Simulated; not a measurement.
# The refractive index n and extinction coefficient k of FeS₂

FeS₂, cubic, space group Pa3̄ (No. 205); a = 5.418 Å. The response was computed with PBEsol and spin–orbit coupling, for independent particles, on a mesh of 4 × 4 × 4 k-points with the bands interpolated in between, with Gaussian lines of 0.17 eV full width. The curves follow from the dielectric function.

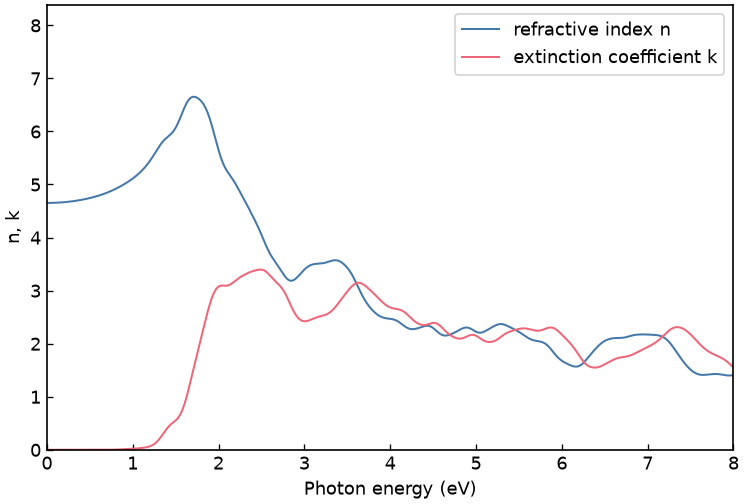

n is largest at 1.7 eV, with 6.65. k, which sets how fast the wave dies away, is largest at 2.5 eV (3.40).

Local fields are left out. Since PBEsol tends to underestimate gaps, a measured spectrum probably starts at higher energy, and what the run absorbs below the true gap is an error of the functional.

The run (SCF, optical response and bands, PBEsol, spin-orbit, FeS2, 12 atoms, k-mesh 4×4×4, cutoff 420 eV, dense mesh 4×4×4) took 3 min on 8 threads of Intel Xeon Platinum 8223CL at 3.00GHz (Skylake/Cascade Lake), shared host.
